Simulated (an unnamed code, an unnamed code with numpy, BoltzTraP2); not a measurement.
## ZnCdSe2: Seebeck coefficient, 300 K against p-type doping, fitted and tested on a withheld row

System: ZnCdSe2, 1 Zn, 1 Cd and 2 Se in the cell, space group P3m1. Cell as run: a = 4.124, b = 4.124, c = 6.831 Å, angles 90.0, 90.0, 120.0°, 4 atoms. From the study “Band extrema and thermoelectric coefficients of ZnCdSe2”.

Method: DFT PBEsol, scalar-relativistic, plane waves, PAW (unnamed code). Settings shared by all rows: cutoff 420 eV. Semilocal functionals usually give gaps that are too small, and light masses that are too light along with them. Spin–orbit coupling is left out, which can shift and split bands of the heavier elements.

Boltzmann transport in rigid bands with a constant relaxation time, without phonon drag. Mean of the diagonal.

Computed values, one withheld:

```csv
p-type doping (cm⁻³),"Seebeck coefficient, 300 K (μV/K)"
1.000e17,?
1.000e18,555.5
3.000e18,461.1
1.000e19,358.2
3.000e19,266.1
1.000e20,170.9
3.000e20,98.0
1.000e21,48.6
```

Fit the rows given and predict the Seebeck coefficient, 300 K at p-type doping = 1.000e17 cm⁻³.

**Law.** For a non-degenerate semiconductor the Seebeck coefficient moves by (k/e) ln 10 = 198 μV/K for each decade of carriers, a straight line in log10 n. Only rows with |S| over 200 μV/K (a picked bound, near the onset of degeneracy) and past any maximum of |S| are used. In symbols, S = c0 + c1 log10 n, with Seebeck coefficient, 300 K in μV/K.

**Fit.** Least squares on 4 rows: the means are 18.7385 for log10 n and 410.225 for the value; the sums about the means are Sxx = 1.22753 and Sxy = -240.63. So c1 = Sxy/Sxx = -196.028 and c0 = 410.225 − c1 × 18.7385 = 4083.5.

```csv
p-type doping (cm⁻³),log10 n,computed,fit,computed − fit
1.000e18,18,555.5,555.00,0.50
3.000e18,18.477,461.1,461.49,-0.39
1.000e19,19,358.2,358.97,-0.77
3.000e19,19.477,266.1,265.46,0.64
```

The slope is -196 μV/K a decade, 99 % of the non-degenerate 198.

**Prediction.** At p-type doping = 1.000e17 cm⁻³, log10 n = 17, so the law predicts 751.02 μV/K. The computed value is 753.8 μV/K, 2.78 above the prediction (0.4 % of it). The row lies beyond the fitted rows, so this is an extrapolation. The miss is 4.7 times the rms residual of the fit, 0.59.

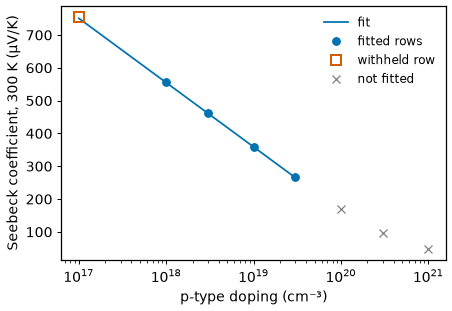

The rows, the fitted law and the withheld row.

Wall times in the study that this comes from, which may hold more runs than are used here (unnamed code, PBEsol, ZnCdSe2, 4 atoms, cutoff 420 eV), all on 2 threads of AMD EPYC 7R43 (Zen 3), shared host:

| run | k-mesh | dense mesh | runs | wall time |
| --- | --- | --- | --- | --- |
| SCF | 6×6×4 | – | 1 | 4.5 s |
| cell relaxation | 12×12×6 | – | 2 | 67 s to 1.8 min each |
| SCF, dense-mesh levels and bands, from a saved state | 12×12×6 | 18×18×8 | 1 | 55 s |
| SCF and states at listed k-points, from a saved state | 12×12×6 | – | 1 | 29 s |

[Launcher and loader lines and one remark on files are left out of these logs.]

[Logs are printed without paths, hosts, clocks, repeated set-up lines and the standing remarks that a program may print on its own settings, such as how far it seeks lower states.]

[Hosts, paths, dates, database ids (printed as entryN), source tags and the programs' standing remarks are cut or masked in the printed files.]
